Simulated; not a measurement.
# Run report: C48H2S, geometry relaxation (part 1 of 4)

The run: geometry relaxation of C48H2S (slab, 51 atoms in the cell). Method and program: DFT PBE+D3(BJ), scalar-relativistic, plane waves, PAW, no spin polarisation.

The structure derives from an entry of the Crystallography Open Database. The input holds or restrains some coordinates. Forces given for the steps count only the free coordinates. It belongs to a series of runs on one base structure; here: 1 H2S a cell, flat, over a top C site.

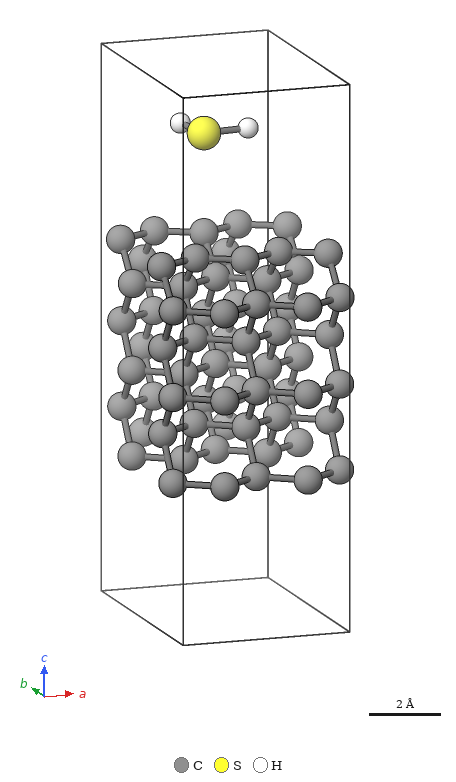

Figure 1. The input geometry (ball-and-stick view of the cell of the calculation, with the vacuum cut short, seen slightly off an axis). An atom can appear more than once, as a periodic image. Near neighbours in the periodic cell (some may lie outside the picture): C has 3 C at 1.43 to 1.54 Å; C has 4 C at 1.48 to 1.59 Å; S has 2 H at 1.41 Å; H has 1 S at 1.41 Å.

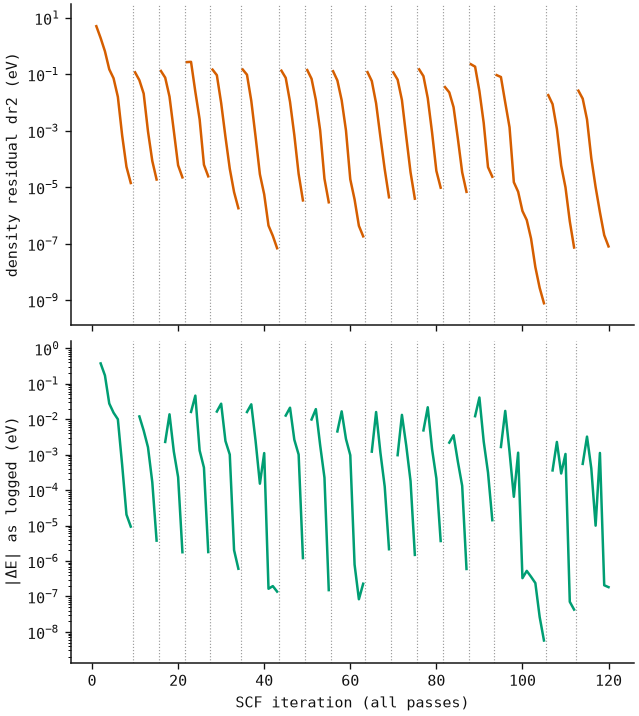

Figure 2. Convergence of the self-consistent field: density residual dr2 and size of the energy change against the SCF iteration. The dotted lines part the SCF passes of the relaxation: geometry steps, rejected trials and re-solves on a re-selected basis. The 17 passes take 6 to 12 iterations each, 120 in all.

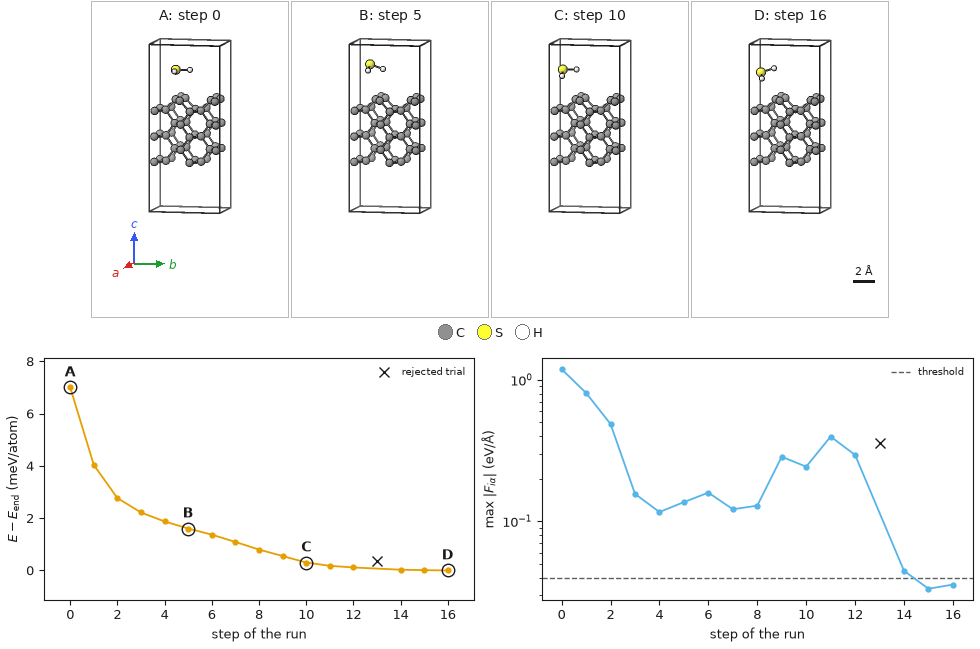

Figure 3. Frames of the restrained relaxation (ball-and-stick view of the cell of the calculation, with the vacuum cut short (origin shifted), seen slightly off an axis) above the curves, on which the letters mark them (the first geometry is step 0 here and step 1 in the log).

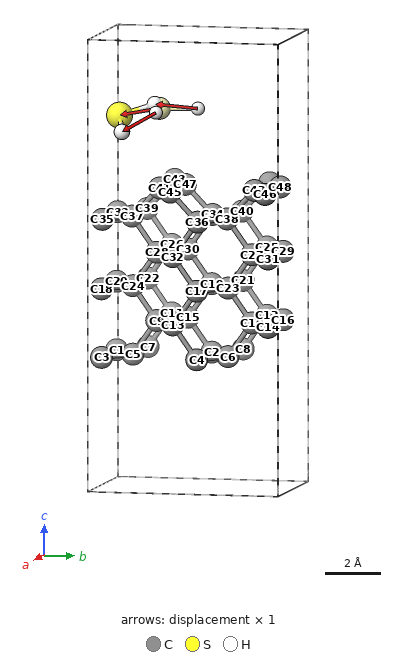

Figure 4. Start (faint) and end (solid) with the displacements as red arrows, at true length (ball-and-stick view of the cell of the calculation, with the vacuum cut short (origin shifted), seen slightly off an axis). The largest move is that of H50, 1.58 Å. By element the largest moves are H 1.58 Å, S 1.48 Å, C 0.03 Å. The lattice vectors keep their values. Distances before and after: S49–H50 1.407 → 1.353 Å, S49–H51 1.407 → 1.359 Å, C39–C43 1.479 → 1.498 Å, C41–C45 1.430 → 1.435 Å. After 16 geometry steps the energy has fallen by 7.0 meV per atom. Largest force component: 1.2 eV/Å at the start, 0.036 eV/Å at the end. The line search rejected the trial step at point 13 (counted from 0) and went back. (Atoms are counted from 1 in the order of the input.)

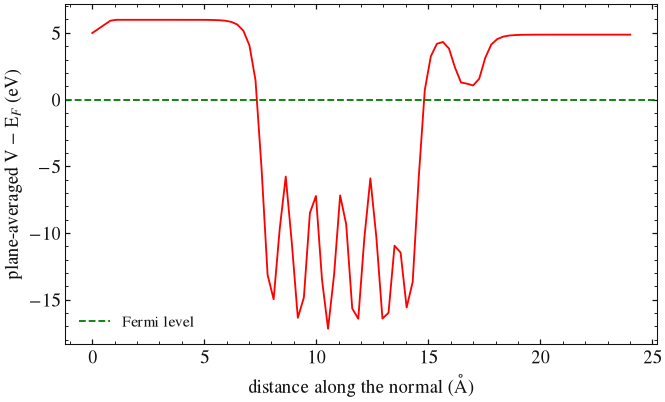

Figure 5. Plane average of the electrostatic potential energy of an electron across the cell, from the Fermi level. The vacuum level lies 4.86 eV above the Fermi level on the upper side and 5.97 eV on the lower.

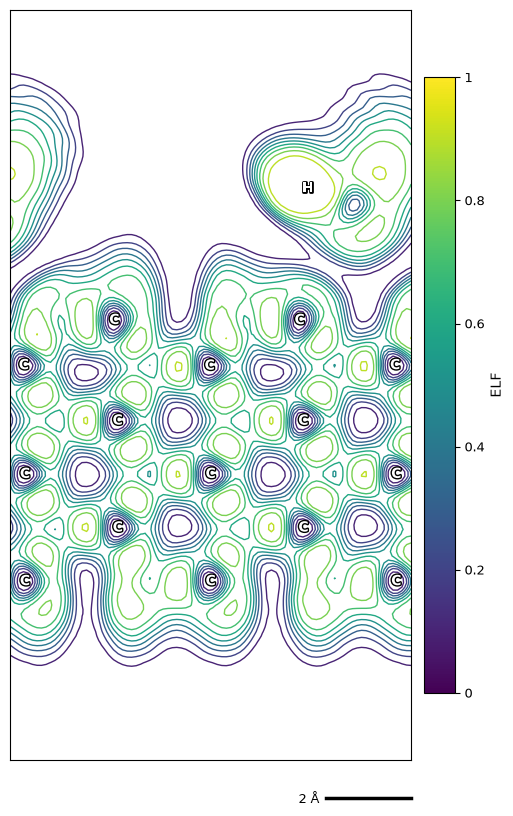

Figure 6. ELF on the (110) plane of the calculation cell, a cut from vacuum to vacuum. Core electrons are frozen (PAW), so the fields are smoothed inside the atomic spheres.

The input and output of the run follow.

### The input
```yaml
crystal:
  lattice:
    - [5.0301999808, 0.0, 0.0]
    - [0.0, 7.1137770343, 0.0]
    - [0.0, 0.0, 24.287749976]
  atoms:
    - { symbol: C, position: [0.25, 0.5, 0.3293841549] }
    - { symbol: C, position: [0.25, 0.0, 0.3293841549] }
    - { symbol: C, position: [0.75, 0.5, 0.3293841549] }
    - { symbol: C, position: [0.75, 0.0, 0.3293841549] }
    - { symbol: C, position: [0.5, 0.625, 0.3293841549] }
    - { symbol: C, position: [0.5, 0.125, 0.3293841549] }
    - { symbol: C, position: [0.0, 0.625, 0.3293841549] }
    - { symbol: C, position: [0.0, 0.125, 0.3293841549] }
    - { symbol: C, position: [0.5, 0.75, 0.3811612852] }
    - { symbol: C, position: [0.5, 0.25, 0.3811612852] }
    - { symbol: C, position: [0.0, 0.75, 0.3811612852] }
    - { symbol: C, position: [0.0, 0.25, 0.3811612852] }
    - { symbol: C, position: [0.75, 0.875, 0.3811612852] }
    - { symbol: C, position: [0.75, 0.375, 0.3811612852] }
    - { symbol: C, position: [0.25, 0.875, 0.3811612852] }
    - { symbol: C, position: [0.25, 0.375, 0.3811612852] }
    - { symbol: C, position: [0.75, 0.0, 0.4329384155] }
    - { symbol: C, position: [0.75, 0.5, 0.4329384155] }
    - { symbol: C, position: [0.25, 0.0, 0.4329384155] }
    - { symbol: C, position: [0.25, 0.5, 0.4329384155] }
    - { symbol: C, position: [0.0, 0.125, 0.4329384155] }
    - { symbol: C, position: [0.0, 0.625, 0.4329384155] }
    - { symbol: C, position: [0.5, 0.125, 0.4329384155] }
    - { symbol: C, position: [0.5, 0.625, 0.4329384155] }
    - { symbol: C, position: [0.0, 0.2505611699, 0.4844442236] }
    - { symbol: C, position: [0.0, 0.7505611699, 0.4844442236] }
    - { symbol: C, position: [0.5, 0.2505611699, 0.4844442236] }
    - { symbol: C, position: [0.5, 0.7505611699, 0.4844442236] }
    - { symbol: C, position: [0.25, 0.3744388301, 0.4844442236] }
    - { symbol: C, position: [0.25, 0.8744388301, 0.4844442236] }
    - { symbol: C, position: [0.75, 0.3744388301, 0.4844442236] }
    - { symbol: C, position: [0.75, 0.8744388301, 0.4844442236] }
    - { symbol: C, position: [0.25, 0.504618079, 0.5378363018] }
    - { symbol: C, position: [0.25, 0.004618079, 0.5378363018] }
    - { symbol: C, position: [0.75, 0.504618079, 0.5378363018] }
    - { symbol: C, position: [0.75, 0.004618079, 0.5378363018] }
    - { symbol: C, position: [0.5, 0.620381921, 0.5378363018] }
    - { symbol: C, position: [0.5, 0.120381921, 0.5378363018] }
    - { symbol: C, position: [0.0, 0.620381921, 0.5378363018] }
    - { symbol: C, position: [0.0, 0.120381921, 0.5378363018] }
    - { symbol: C, position: [0.5, 0.7646741117, 0.5816870491] }
    - { symbol: C, position: [0.5, 0.2646741117, 0.5816870491] }
    - { symbol: C, position: [0.0, 0.7646741117, 0.5816870491] }
    - { symbol: C, position: [0.0, 0.2646741117, 0.5816870491] }
    - { symbol: C, position: [0.75, 0.8603258883, 0.5816870491] }
    - { symbol: C, position: [0.75, 0.3603258883, 0.5816870491] }
    - { symbol: C, position: [0.25, 0.8603258883, 0.5816870491] }
    - { symbol: C, position: [0.25, 0.3603258883, 0.5816870491] }
    - { symbol: S, position: [0.5, 0.7646741117, 0.7019122656] }
    - { symbol: H, position: [0.4537950343, 0.9597841641, 0.7019122656] }
    - { symbol: H, position: [0.7774437787, 0.7901720582, 0.7019122656] }
basis:
  ecutwfc: 420
kpoints:
  mp_grid: { grid: [3, 2, 1] }
hamiltonian:
  xc: pbe
  dispersion: d3bj
scf:
  occupations: { method: gaussian, width: 0.05 }
output:
  forces: true
  eigenvalues: true
  write_density: true
  write_potential: true
  elf: true
  volumetric_format: npy
relax:
  adjacent_minimum: "off"
  f_tol: 0.04
  max_steps: 100
  constraints:
    - { sites: [0, 1, 2, 3, 4, 5, 6, 7, 8, 9, 10, 11, 12, 13, 14, 15, 16, 17, 18, 19, 20, 21, 22, 23] }
efield:
  axis: 3
  dipole_correction: true
  ramp_width: 0.04
```

Run as:
```bash
dft run input.yaml --threads 4 --pin off --max-ram 10240MiB --backend cpu --events-out ev --progress --plain --runs-dir out
```

### What the program printed
```
Engine: dft, x86_64-unknown-linux-gnu
Pseudopotentials: kind: paw
Pseudopotential: C, paw, valence charge 4, recommended cutoff 420 eV (normal), C.paw
Pseudopotential: S, paw, valence charge 6, recommended cutoff 420 eV (normal), S.paw
Pseudopotential: H, paw, valence charge 1, recommended cutoff 420 eV (normal), H.paw
Functional definition: PBE
  parameter kappa = 0.804
  parameter beta = 0.06672455060314922
  exchange = pbe_x(kappa = kappa, mu = beta*pi^2/3)
  correlation = pbe_c(beta = beta)
Crystal: 51 atoms, lattice volume = 869.106 Å³
Basis set: ecut = 420 eV, 17007 PW (Γ), exchange–correlation on 72×96×360 points (8 copies of the dense FFT grid, shifted against one another)
Bands: 151, of which v1, the nominal top of the filled ones, is band 100 counted from 1 (99 counted from 0)
Symmetry: 1 space group operations
Space group: P1 (ITA 1), of the structure as read, at distance tolerance 9.5e-5 Å
k-points: 4 of 6 (time reversal used)
Non-local potential: C, projectors of the file, l = 0: 2, l = 1: 2, l = 2: 1
Non-local potential: S, projectors of the file, l = 0: 2, l = 1: 2, l = 2: 2
Non-local potential: H, projectors of the file, l = 0: 2, l = 1: 1
PAW form: soft (Blöchl's): semilocal exchange-correlation on the pseudo side does not see the compensation charge
PAW one-centre angular grid: C, 110 points (default); XC on 64 Gauss nodes
PAW one-centre angular grid: S, 110 points (default); XC on 64 Gauss nodes
PAW one-centre angular grid: H, 110 points (default); XC on 64 Gauss nodes
Initial density: superposition of atomic densities (neutral atoms: chi_scale 0, normalization atom), corrected by the library's trained network
Initial wavefunctions: pseudopotential atomic-orbital guess
Functional: x = pbe(κ = 0.804, μ = 0.2195149727645171), c = pbe(β = 0.06672455060314922)
SCF iter   1: F=—  HF=-12953.914073 eV  |F-HF|=—  |Δ(HF+E_count)|=         —  Δρ=1.14e-2  dr2=5.07e0  ethr=1.77e-3  p=0.038 e·Å  D=7.97e-3 V/Å  ΔV_dip=-0.19 eV  dr2_dipole=3.72e-1  V_vac-E_F(+/−)=5.03/5.23 eV  ⟨swp⟩=12.2  Hψ=4316  notcnv=0  defer=119
efield: sawtooth ramp at fractional position 0.9956 (placed from the atoms, in the widest stretch of the axis that holds none; the zero of the levels goes with the place), width 0.0400; the density the first Hamiltonian is built on has a dipole p = 0.038 e·Å; the dipole correction subtracts the counter field D = 7.97e-3 V/Å, which shifts the + side's vacuum level by -0.19 eV against the − side's; the planar-averaged density in the ramp window peaks in size at 6.6e-6 e/Å³
preconditioner: auto → LDOS  [insulator: Δε(μ)=0.139 eV  Ē_g=15.044 eV  σ=0.050 eV  W_gap=0.75  n_scr=134 (ndim 8)  ℏωp=17.8 eV  f_vac=0.567  D(μ)=13.44/eV (n_scr^D=72)  ε∞_Penn≈2.4  β→1.0]
SCF iter   2: F=—  HF=-12953.538361 eV  |F-HF|=—  |Δ(HF+E_count)|=   3.76e-1  Δρ=8.79e-3  dr2=1.93e0  ethr=1.77e-3  p=0.135 e·Å  D=2.81e-2 V/Å  ΔV_dip=-0.68 eV  dr2_dipole=4.59e-1  V_vac-E_F(+/−)=4.99/5.67 eV  ⟨swp⟩=2.2  Hψ=916  notcnv=0  defer=173
SCF iter   3: F=—  HF=-12953.365896 eV  |F-HF|=—  |Δ(HF+E_count)|=   1.72e-1  Δρ=4.43e-3  dr2=6.55e-1  ethr=9.64e-4  p=0.138 e·Å  D=2.88e-2 V/Å  ΔV_dip=-0.70 eV  dr2_dipole=2.02e-1  V_vac-E_F(+/−)=5.00/5.70 eV  ⟨swp⟩=2.2  Hψ=786  notcnv=0  defer=174
SCF iter   4: F=—  HF=-12953.338108 eV  |F-HF|=—  |Δ(HF+E_count)|=   2.78e-2  Δρ=2.58e-3  dr2=1.51e-1  ethr=3.27e-4  p=0.163 e·Å  D=3.40e-2 V/Å  ΔV_dip=-0.83 eV  dr2_dipole=6.60e-4  V_vac-E_F(+/−)=4.95/5.77 eV  ⟨swp⟩=2.5  Hψ=664  notcnv=0  defer=174
SCF iter   5: F=—  HF=-12953.322782 eV  |F-HF|=—  |Δ(HF+E_count)|=   1.53e-2  Δρ=1.66e-3  dr2=7.26e-2  ethr=7.56e-5  p=0.176 e·Å  D=3.67e-2 V/Å  ΔV_dip=-0.89 eV  dr2_dipole=5.79e-3  V_vac-E_F(+/−)=4.96/5.85 eV  ⟨swp⟩=2.0  Hψ=790  notcnv=0  defer=174
SCF iter   6: F=—  HF=-12953.312772 eV  |F-HF|=—  |Δ(HF+E_count)|=   1.00e-2  Δρ=7.53e-4  dr2=1.60e-2  ethr=3.63e-5  p=0.191 e·Å  D=3.97e-2 V/Å  ΔV_dip=-0.97 eV  dr2_dipole=4.06e-3  V_vac-E_F(+/−)=4.96/5.93 eV  ⟨swp⟩=2.2  Hψ=820  notcnv=0  defer=174
SCF iter   7: F=—  HF=-12953.312261 eV  |F-HF|=—  |Δ(HF+E_count)|=   5.12e-4  Δρ=2.12e-4  dr2=6.86e-4  ethr=8.01e-6  p=0.199 e·Å  D=4.15e-2 V/Å  ΔV_dip=-1.01 eV  dr2_dipole=6.84e-5  V_vac-E_F(+/−)=4.96/5.96 eV  ⟨swp⟩=2.0  Hψ=744  notcnv=0  defer=174
SCF iter   8: F=—  HF=-12953.312240 eV  |F-HF|=—  |Δ(HF+E_count)|=   2.04e-5  Δρ=7.00e-5  dr2=5.32e-5  ethr=3.43e-7  p=0.200 e·Å  D=4.17e-2 V/Å  ΔV_dip=-1.01 eV  dr2_dipole=3.77e-7  V_vac-E_F(+/−)=4.96/5.97 eV  ⟨swp⟩=2.5  Hψ=900  notcnv=0  defer=174
SCF iter   9: F=-12953.312246 eV  HF=-12953.312250 eV  |F-HF|=4.09e-6  |Δ(HF+E_count)|=   9.35e-6  Δρ=3.38e-5  dr2=1.42e-5  ethr=2.00e-8  p=0.200 e·Å  D=4.17e-2 V/Å  ΔV_dip=-1.01 eV  dr2_dipole=1.39e-6  V_vac-E_F(+/−)=4.96/5.97 eV  ⟨swp⟩=35.5  Hψ=9401  notcnv=0
SCF 1 converged in 9 iterations: F = -12953.312246 eV  dr2 = 1.42e-5
  greatest PAW one-centre occupation: 0.860 electrons in one spin orbital (limit 2), on the S atom at site 48 (counted from 0), in its partial waves of l = 0
relax step   1: F+E_penalty+E_count = -12953.31224562 eV  Δ(F+E_penalty+E_count) = +0.000e0 eV  max|allowed force component| = 1.189e0 eV/Å  Δτ_max = 0.0000 Å  (9 SCF iters, dr2 threshold 4.00e-5 eV, accepted)
Initial density: handed on by an earlier stage of this run
Initial wavefunctions: those handed on with the density
iter 1 solved again at ethr=5.68e-5 eV; its pass at ethr=3.10e-3 eV (dr2=1.14e-1 eV) is discarded
SCF iter   1: F=—  HF=-12953.482128 eV  |F-HF|=—  |Δ(HF+E_count)|=         —  Δρ=4.23e-3  dr2=1.18e-1  ethr=5.68e-5  p=0.200 e·Å  D=4.17e-2 V/Å  ΔV_dip=-1.01 eV  dr2_dipole=1.97e-2  V_vac-E_F(+/−)=4.96/5.97 eV  ⟨swp⟩=2.0  Hψ=2345  notcnv=0  defer=155
efield: sawtooth ramp at fractional position 0.9956 (handed on by an earlier solve), width 0.0400; the density the first Hamiltonian is built on has a dipole p = 0.200 e·Å; the dipole correction subtracts the counter field D = 4.17e-2 V/Å, which shifts the + side's vacuum level by -1.01 eV against the − side's; the planar-averaged density in the ramp window peaks in size at 7.5e-7 e/Å³
preconditioner: auto → LDOS  [insulator: Δε(μ)=0.115 eV  Ē_g=15.108 eV  σ=0.050 eV  W_gap=0.68  n_scr=134 (ndim 8)  ℏωp=17.8 eV  f_vac=0.568  D(μ)=12.72/eV (n_scr^D=72)  ε∞_Penn≈2.4  β→1.0]
SCF iter   2: F=—  HF=-12953.470102 eV  |F-HF|=—  |Δ(HF+E_count)|=   1.20e-2  Δρ=1.61e-3  dr2=6.20e-2  ethr=5.68e-5  p=0.146 e·Å  D=3.04e-2 V/Å  ΔV_dip=-0.74 eV  dr2_dipole=1.55e-2  V_vac-E_F(+/−)=5.23/5.97 eV  ⟨swp⟩=3.0  Hψ=1058  notcnv=0  defer=155
SCF iter   3: F=—  HF=-12953.465306 eV  |F-HF|=—  |Δ(HF+E_count)|=   4.80e-3  Δρ=8.73e-4  dr2=2.08e-2  ethr=3.10e-5  p=0.157 e·Å  D=3.27e-2 V/Å  ΔV_dip=-0.79 eV  dr2_dipole=4.42e-3  V_vac-E_F(+/−)=5.18/5.97 eV  ⟨swp⟩=2.0  Hψ=1006  notcnv=0  defer=154
SCF iter   4: F=—  HF=-12953.463687 eV  |F-HF|=—  |Δ(HF+E_count)|=   1.62e-3  Δρ=2.23e-4  dr2=9.57e-4  ethr=1.04e-5  p=0.155 e·Å  D=3.23e-2 V/Å  ΔV_dip=-0.78 eV  dr2_dipole=1.00e-4  V_vac-E_F(+/−)=5.19/5.97 eV  ⟨swp⟩=2.0  Hψ=550  notcnv=0  defer=154
SCF iter   5: F=—  HF=-12953.463520 eV  |F-HF|=—  |Δ(HF+E_count)|=   1.67e-4  Δρ=6.79e-5  dr2=8.59e-5  ethr=4.78e-7  p=0.156 e·Å  D=3.24e-2 V/Å  ΔV_dip=-0.79 eV  dr2_dipole=7.22e-6  V_vac-E_F(+/−)=5.19/5.97 eV  ⟨swp⟩=3.0  Hψ=1054  notcnv=0  defer=154
SCF iter   6: F=-12953.463505 eV  HF=-12953.463516 eV  |F-HF|=1.06e-5  |Δ(HF+E_count)|=   3.76e-6  Δρ=2.98e-5  dr2=1.89e-5  ethr=4.30e-8  p=0.155 e·Å  D=3.24e-2 V/Å  ΔV_dip=-0.79 eV  dr2_dipole=7.06e-8  V_vac-E_F(+/−)=5.19/5.97 eV  ⟨swp⟩=30.2  Hψ=8332  notcnv=0
SCF 2 converged in 6 iterations: F = -12953.463505 eV  dr2 = 1.89e-5
  greatest PAW one-centre occupation: 0.861 electrons in one spin orbital (limit 2), on the S atom at site 48 (counted from 0), in its partial waves of l = 0
relax step   2: F+E_penalty+E_count = -12953.46350535 eV  Δ(F+E_penalty+E_count) = -1.513e-1 eV  max|allowed force component| = 8.079e-1 eV/Å  Δτ_max = 0.1947 Å  (6 SCF iters, dr2 threshold 8.84e-5 eV, accepted)
[... from here on the SCF iterations and repeated set-up lines of each step are left out, up to the last step ...]
SCF 3 converged in 6 iterations: F = -12953.528185 eV  dr2 = 2.25e-5
relax step   3: F+E_penalty+E_count = -12953.52818458 eV  Δ(F+E_penalty+E_count) = -6.468e-2 eV  max|allowed force component| = 4.872e-1 eV/Å  Δτ_max = 0.1931 Å  (6 SCF iters, dr2 threshold 4.08e-5 eV, accepted)
SCF 4 converged in 6 iterations: F = -12953.556245 eV  dr2 = 2.45e-5
relax step   4: F+E_penalty+E_count = -12953.55624508 eV  Δ(F+E_penalty+E_count) = -2.806e-2 eV  max|allowed force component| = 1.563e-1 eV/Å  Δτ_max = 0.2000 Å  (6 SCF iters, dr2 threshold 8.63e-5 eV, accepted)
SCF 5 converged in 7 iterations: F = -12953.573778 eV  dr2 = 1.82e-6
relax step   5: F+E_penalty+E_count = -12953.57377824 eV  Δ(F+E_penalty+E_count) = -1.753e-2 eV  max|allowed force component| = 1.162e-1 eV/Å  Δτ_max = 0.1776 Å  (7 SCF iters, dr2 threshold 2.51e-6 eV, accepted)
SCF 6 converged in 9 iterations: F = -12953.587541 eV  dr2 = 6.98e-8
relax step   6: F+E_penalty+E_count = -12953.58754101 eV  Δ(F+E_penalty+E_count) = -1.376e-2 eV  max|allowed force component| = 1.365e-1 eV/Å  Δτ_max = 0.1916 Å  (9 SCF iters, accepted)
SCF 7 converged in 6 iterations: F = -12953.599545 eV  dr2 = 3.44e-6
```

Timing: the PBE+D3(BJ) relaxation behind this (51 atoms in its input) took 6.5 min of wall time on 4 threads of Intel Xeon 6975P-C (Granite Rapids), with a peak memory of 2.3 GiB. The host was shared, so the time is rough. The program was a development build.
